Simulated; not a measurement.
**C₂H₃F₃GeO₂: a spread of methods and bases**

How do the results and run time of C₂H₃F₃GeO₂ respond when the settings are drawn wide?

Program: an electronic-structure code, Gaussian basis. Level of theory: the settings change from run to run. These are calculated values, not measurements.

## 1. The relaxed structure

The geometry comes from an earlier relaxation with PBE0-D4 in a triple-zeta def2 set; it is a stationary point, not always the lowest conformer.

SMILES `CC(=O)[O][Ge]([F])([F])[F]`, 11 atoms, charge 0, spin multiplicity 1.

Atoms are counted from 1 here; the program's logs count them from 0.

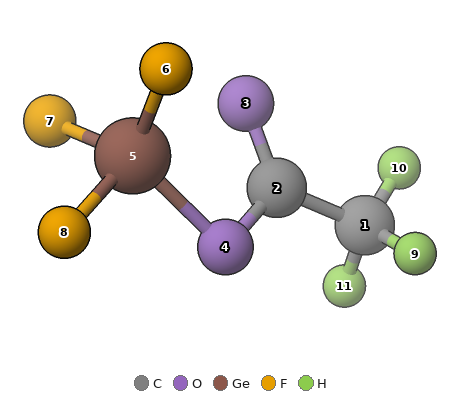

The geometry (carbon grey, oxygen purple, germanium brown, fluorine amber, hydrogen green); atoms are numbered from 1 in the order of the file.

## 2. RPBE/def2-mTZVPP

This run has atoms shaken by 0.03 Å, D4 dispersion.

The input, in.yaml:

```yaml
crystal:
  periodic: [false, false, false]
  atoms:
    - {symbol: C, position_ang: [1.141197, -1.432432, 0.703673]}
    - {symbol: C, position_ang: [0.511654, -0.282813, 0.135334]}
    - {symbol: O, position_ang: [0.961001, 0.714351, -0.227787]}
    - {symbol: O, position_ang: [-0.874011, -0.408506, 0.108116]}
    - {symbol: Ge, position_ang: [-1.055803, 1.307906, -0.691152]}
    - {symbol: F, position_ang: [-0.860131, 2.676221, 0.334231]}
    - {symbol: F, position_ang: [-0.683631, 1.498760, -2.332450]}
    - {symbol: F, position_ang: [-2.860366, 1.234482, -0.778837]}
    - {symbol: H, position_ang: [0.808568, -1.593530, 1.856708]}
    - {symbol: H, position_ang: [2.210776, -1.280013, 0.755795]}
    - {symbol: H, position_ang: [0.933694, -2.378947, 0.200326]}
basis:
  gaussian: {orbitals: def2-mTZVPP}
hamiltonian: {xc: {name: RPBE}, dispersion: d4}
output: {forces: true}
```

On the command line:

```
$ dft run in.yaml --threads 2 --pin off --events-out ev --progress --plain --max-ram 32768MiB --backend cpu
```

What it wrote, shortened:

```text
Functional definition: RPBE
  name "RPBE"
  cite "Hammer, Hansen & Nørskov, Phys. Rev. B 59, 7413 (1999) doi:10.1103/PhysRevB.59.7413"
  cite "Perdew, Burke & Ernzerhof, Phys. Rev. Lett. 77, 3865 (1996) doi:10.1103/PhysRevLett.77.3865"
[...]
1643 factors; their error is unknown
[...]
mean field -70890.87580922 eV, -2605.1916344276 hartree, gradient 4.2e-5 eV, S^2 0.000000; 0 other end points of the search recorded, 0 dependent functions left out
[...]
reference -70890.87584168 eV, -2605.1916356204 hartree; 45, 45 occupied and 164, 164 virtual orbitals, 1643 factors
Total energy: -70891.80842533 eV, -2605.2259074374 hartree
Atom 0 at     1.141197    -1.432432     0.703673 Å, force     1.042398    -1.919120     3.520715 eV/Å
Atom 1 at     0.511654    -0.282813     0.135334 Å, force    -5.875550    -6.570775     2.655441 eV/Å
Atom 2 at     0.961001     0.714351    -0.227787 Å, force     3.969674     7.137633    -2.848983 eV/Å
Atom 3 at    -0.874011    -0.408506     0.108116 Å, force     1.156637     0.872375    -0.625575 eV/Å
Atom 4 at    -1.055803     1.307906    -0.691152 Å, force    -2.935197    -0.783029     1.110651 eV/Å
Atom 5 at    -0.860131     2.676221     0.334231 Å, force     0.251945     0.551650     0.312747 eV/Å
Atom 6 at    -0.683631     1.498760    -2.332450 Å, force     0.586573     0.183207    -1.348974 eV/Å
Atom 7 at    -2.860366     1.234482    -0.778837 Å, force     1.043385     0.117461     0.003047 eV/Å
Atom 8 at     0.808568    -1.593530     1.856708 Å, force     0.388869     0.456721    -2.465742 eV/Å
Atom 9 at     2.210776    -1.280013     0.755795 Å, force     0.633935    -0.026616    -0.102726 eV/Å
Atom 10 at     0.933694    -2.378947     0.200326 Å, force    -0.262668    -0.019507    -0.210602 eV/Å
Dipole moment:     0.797651    -0.733751     0.351352 e Å
```

It took 4.3 s on 2 threads of AMD EPYC 7R13, shared host; peak memory 0.34 GiB.

Largest force 9.206 eV/Å, dipole 5.47 D.

## 3. r2SCAN/6-31G

This run has atoms shaken by 0.03 Å, D3(BJ) dispersion, relativity set to scalar, high accuracy, the search for lower states set to full.

The input, in.yaml:

```yaml
crystal:
  periodic: [false, false, false]
  atoms:
    - {symbol: C, position_ang: [1.168383, -1.436441, 0.778198]}
    - {symbol: C, position_ang: [0.414837, -0.306164, 0.184445]}
    - {symbol: O, position_ang: [0.885681, 0.728224, -0.223352]}
    - {symbol: O, position_ang: [-0.935213, -0.384697, 0.083790]}
    - {symbol: Ge, position_ang: [-1.086768, 1.293638, -0.705055]}
    - {symbol: F, position_ang: [-0.913208, 2.642831, 0.366896]}
    - {symbol: F, position_ang: [-0.628550, 1.440047, -2.296465]}
    - {symbol: F, position_ang: [-2.832570, 1.272279, -0.804365]}
    - {symbol: H, position_ang: [0.839826, -1.640572, 1.785182]}
    - {symbol: H, position_ang: [2.219107, -1.304067, 0.753533]}
    - {symbol: H, position_ang: [0.915379, -2.373905, 0.227869]}
basis:
  gaussian: {orbitals: 6-31G}
hamiltonian: {xc: {name: r2SCAN}, dispersion: d3bj, pseudopotentials: {relativity: scalar}}
accuracy: high
scf: {lower_state_search: full}
```

Same command.

What it wrote, shortened:

```text
Warning: the engine holds no damping parameters fitted to this dispersion correction and functional, so the run takes those fitted to r2scan beside the three-body term, which d3bj leaves out (hamiltonian.dispersion, under Limitations)
Functional definition: r2SCAN
  name "r2SCAN"
  cite "Furness, Kaplan, Ning, Perdew & Sun, J. Phys. Chem. Lett. 11, 8208 (2020) doi:10.1021/acs.jpclett.0c02405"
  cite "Furness, Kaplan, Ning, Perdew & Sun, J. Phys. Chem. Lett. 11, 9248 (2020) doi:10.1021/acs.jpclett.0c03077"
  parent r2scan
[...]
2230 factors; integrals over basis functions are off by at most 7.5e-9 eV
[...]
mean field -71351.77540644 eV, -2622.1293822163 hartree, gradient 5.2e-8 eV, S^2 0.000000; 0 other end points of the search recorded, 0 dependent functions left out
reference -71351.77540752 eV, -2622.1293822558 hartree; 45, 45 occupied and 53, 53 virtual orbitals, 2230 factors
Total energy: -71351.83689091 eV, -2622.1316417288 hartree
Relativity: scalar
```

Run time: 11 s. Hardware: 2 threads of AMD EPYC 7R13, shared host; peak memory 0.4 GiB.

## 4. B97/x2c-TZVPPall

Set apart from the defaults: unrestricted orbitals, atoms shaken by 0.15 Å, a grid of angular degree 47.

The input, in.yaml:

```yaml
crystal:
  periodic: [false, false, false]
  atoms:
    - {symbol: C, position_ang: [1.234875, -1.341076, 0.823798]}
    - {symbol: C, position_ang: [0.226046, -0.163518, -0.077844]}
    - {symbol: O, position_ang: [1.003272, 0.552815, -0.091656]}
    - {symbol: O, position_ang: [-0.988270, -0.486612, -0.025107]}
    - {symbol: Ge, position_ang: [-0.956055, 1.194065, -0.694735]}
    - {symbol: F, position_ang: [-0.942164, 2.320105, 0.591641]}
    - {symbol: F, position_ang: [-0.724335, 1.454935, -2.481534]}
    - {symbol: F, position_ang: [-2.979739, 1.357921, -0.847424]}
    - {symbol: H, position_ang: [0.693704, -1.575645, 1.824923]}
    - {symbol: H, position_ang: [2.403382, -1.180933, 0.851757]}
    - {symbol: H, position_ang: [0.885033, -2.464305, 0.236090]}
basis:
  gaussian: {orbitals: x2c-TZVPPall, final_grid: {core_spheres: 20, valence_spheres: 16, degree: 47}}
magnetization: {spin_polarized: true, initial_magnetization: 0}
hamiltonian: {xc: {name: B97}}
output: {forces: true}
```

On the command line:

```
$ dft run in.yaml --threads 2 --pin off --events-out ev --progress --plain --max-ram 32768MiB --backend cuda --devices 0, --max-vram 18GiB
```

What it wrote, shortened:

```text
Functional definition: B97
  name "B97"
  cite "Becke, J. Chem. Phys. 107, 8554 (1997) doi:10.1063/1.475007"
[...]
      + integral(e_c_pw_opposite_spin*poly(b97_u_opposite, cos0, cos1, cos2))
1724 factors; their error is unknown
[...]
mean field -71483.83496333 eV, -2626.9824814186 hartree, gradient 4.9e-5 eV, S^2 0.000000; 0 other end points of the search recorded, 0 dependent functions left out
[...]
reference -71483.83498827 eV, -2626.9824823354 hartree; 45, 45 occupied and 262, 262 virtual orbitals, 1724 factors
Total energy: -71483.83498827 eV, -2626.9824823354 hartree
Relativity: scalar
Atom 0 at     1.234875    -1.341076     0.823798 Å, force    -2.669010    -5.722409    -0.873508 eV/Å
Atom 1 at     0.226046    -0.163518    -0.077844 Å, force    -2.970225   -25.283843     8.987191 eV/Å
Atom 2 at     1.003272     0.552815    -0.091656 Å, force    11.278157    19.600445    -4.483973 eV/Å
Atom 3 at    -0.988270    -0.486612    -0.025107 Å, force    -1.176680     1.538034    -1.574940 eV/Å
Atom 4 at    -0.956055     1.194065    -0.694735 Å, force    -9.409379     6.595968    -4.703136 eV/Å
Atom 5 at    -0.942164     2.320105     0.591641 Å, force     0.551038     0.353267     0.077225 eV/Å
Atom 6 at    -0.724335     1.454935    -2.481534 Å, force     0.368119    -0.358412     2.326499 eV/Å
Atom 7 at    -2.979739     1.357921    -0.847424 Å, force     3.656829    -0.435906     0.140668 eV/Å
Atom 8 at     0.693704    -1.575645     1.824923 Å, force     1.308600     0.863773    -1.303293 eV/Å
Atom 9 at     2.403382    -1.180933     0.851757 Å, force    -2.662779    -0.102400    -0.174570 eV/Å
Atom 10 at     0.885033    -2.464305     0.236090 Å, force     1.725329     2.951483     1.581835 eV/Å
Dipole moment:     0.959305    -0.503663     0.282016 e Å
```

Run time: 9 s. Hardware: 1 × H100 (card shared with other runs) with 2 threads of AMD EPYC 7R13, shared host; peak host memory 1.1 GiB.

Largest force 26.997 eV/Å, dipole 5.38 D, ⟨S²⟩ 0.000.

## 5. PBEsol/def2-mTZVPP

Set apart from the defaults: charge -1, multiplicity 2, restricted open-shell orbitals, density fitting with cc-pVTZ-jkfit, D3(BJ) dispersion, the search for lower states set to off.

The input, in.yaml:

```yaml
crystal:
  periodic: [false, false, false]
  atoms:
    - {symbol: C, position_ang: [1.150537, -1.465884, 0.752417]}
    - {symbol: C, position_ang: [0.413688, -0.319812, 0.177359]}
    - {symbol: O, position_ang: [0.922300, 0.724601, -0.242487]}
    - {symbol: O, position_ang: [-0.888968, -0.382726, 0.090195]}
    - {symbol: Ge, position_ang: [-1.109863, 1.292473, -0.673873]}
    - {symbol: F, position_ang: [-0.889307, 2.652807, 0.327011]}
    - {symbol: F, position_ang: [-0.656708, 1.484902, -2.304382]}
    - {symbol: F, position_ang: [-2.816538, 1.229455, -0.797069]}
    - {symbol: H, position_ang: [0.794120, -1.643960, 1.768820]}
    - {symbol: H, position_ang: [2.218521, -1.267399, 0.752971]}
    - {symbol: H, position_ang: [0.927620, -2.361556, 0.169538]}
basis:
  gaussian: {orbitals: def2-mTZVPP, fitting: {mean_field: cc-pVTZ-jkfit}}
total_charge: -1
magnetization: {spin_polarized: false, initial_magnetization: 1}
hamiltonian: {xc: {name: PBEsol}, dispersion: d3bj}
scf: {lower_state_search: off}
```

On the command line:

```
$ dft run in.yaml --threads 2 --pin off --events-out ev --progress --plain --max-ram 32768MiB --backend cpu
```

What it wrote, shortened:

```text
Functional definition: PBEsol
  name "PBEsol"
  cite "Perdew et al., Phys. Rev. Lett. 100, 136406 (2008) doi:10.1103/PhysRevLett.100.136406"
  cite "Perdew, Burke & Ernzerhof, Phys. Rev. Lett. 77, 3865 (1996) doi:10.1103/PhysRevLett.77.3865"
  parent pbesol
[...]
850 factors; integrals over basis functions are off by at most 2.6e-1 eV
[...]
mean field -70785.48558334 eV, -2601.3186150623 hartree, gradient 4.7e-6 eV, S^2 0.750000; 0 other end points of the search recorded, 0 dependent functions left out
reference -70785.48561868 eV, -2601.3186163612 hartree; 46, 45 occupied and 163, 164 virtual orbitals, 850 factors
Total energy: -70785.57388385 eV, -2601.3218600464 hartree
Checks for a lower state left out: stability, starts, cluster_reference, orbital_swaps, neighbouring_geometries, increment
```

It took 6 s on 2 threads of AMD EPYC 7R13, shared host; peak memory 0.35 GiB.

## 6. BHLYP/ANO-RCC-VTZP

in.yaml: that of step 5 with these lines changed.

```diff
@@ -15,6 +15,3 @@
 basis:
-  gaussian: {orbitals: def2-mTZVPP, fitting: {mean_field: cc-pVTZ-jkfit}}
-total_charge: -1
-magnetization: {spin_polarized: false, initial_magnetization: 1}
-hamiltonian: {xc: {name: PBEsol}, dispersion: d3bj}
-scf: {lower_state_search: off}
+  gaussian: {orbitals: ANO-RCC-VTZP}
+hamiltonian: {xc: {name: BHLYP}}
```

On the command line:

```
$ dft run in.yaml --threads 2 --pin off --events-out ev --progress --plain --max-ram 32768MiB --backend cuda --devices 0, --max-vram 18GiB
```

What it wrote:

```text
Functional definition: BHLYP
  name "BHLYP"
  cite "Becke, J. Chem. Phys. 98, 1372 (1993) doi:10.1063/1.464304"
  cite "Becke, Phys. Rev. A 38, 3098 (1988) doi:10.1103/PhysRevA.38.3098"
  cite "Lee, Yang & Parr, Phys. Rev. B 37, 785 (1988) doi:10.1103/PhysRevB.37.785"
  parameter a = 0.5
  exchange = (1 - a)*b88_x + a*exact_x
  correlation = lyp_c
2495 factors; their error is unknown
mean field evaluation 1: about -71484.4131 eV, gradient 7.5e1 eV
mean field evaluation 2: about -71482.9351 eV, gradient 8.7e1 eV
mean field evaluation 4: about -71493.0254 eV, gradient 2.5e0 eV
mean field evaluation 8: about -71493.0378 eV, gradient 2.1e-1 eV
mean field evaluation 16: about -71493.6012 eV, gradient 4.5e-4 eV
mean field -71493.60122729 eV, -2627.3413849994 hartree, gradient 5.9e-5 eV, S^2 0.000000; 0 other end points of the search recorded, 0 dependent functions left out
reference -71493.60146857 eV, -2627.3413938664 hartree; 45, 45 occupied and 250, 250 virtual orbitals, 2495 factors
Total energy: -71493.60146857 eV, -2627.3413938664 hartree
Relativity: scalar
```

It took 13 s on 1 × H100 (card shared with other runs) with 2 threads of AMD EPYC 7R13, shared host; peak host memory 1.1 GiB.

(Part 1 of 2 ends here.)
